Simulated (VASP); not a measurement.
# Density of states of CdTe by r²SCAN and r²SCAN with spin–orbit coupling

CdTe, cubic, space group F4̄3m (No. 216), a = 6.480 Å. The same cell was run in VASP with r²SCAN and r²SCAN with spin–orbit coupling. Each set counts from its own valence-band top. Curves are smoothed (Gaussian, σ = 0.1 eV). Projections count the spheres around the atoms, so they don't add up to the total.

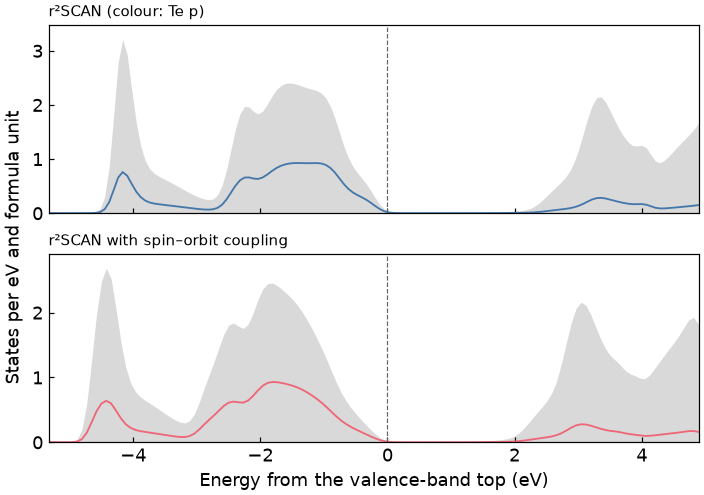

Means are taken over the group of filled bands that holds most of a shell.

```
                          level  gap (eV)  mean energy of filled Te p (eV)  mean energy of filled Cd d (eV)
                         r²SCAN      1.27                            −1.96                            −8.30
r²SCAN with spin–orbit coupling      1.01                            −2.24                            −8.57
```

The gap is 0.27 eV wider with r²SCAN. Counted from the valence-band top, the filled Te p states lie at −1.96 eV on average with r²SCAN and at −2.24 eV with r²SCAN with spin–orbit coupling. A mean energy doesn't show how spin–orbit coupling splits a shell; the curves do.

Unless a measurement is named, the values are calculated.

What the underlying runs cost (VASP, SCF and DOS, CdTe, 2 atoms, k-mesh 6×6×6, cutoff 400 eV), all on 2 MPI ranks of Intel Xeon 6975P-C (Granite Rapids), shared host:

| level | wall time |
| --- | --- |
| r2SCAN | 29 s |
| r2SCAN, spin-orbit | 3.5 min |
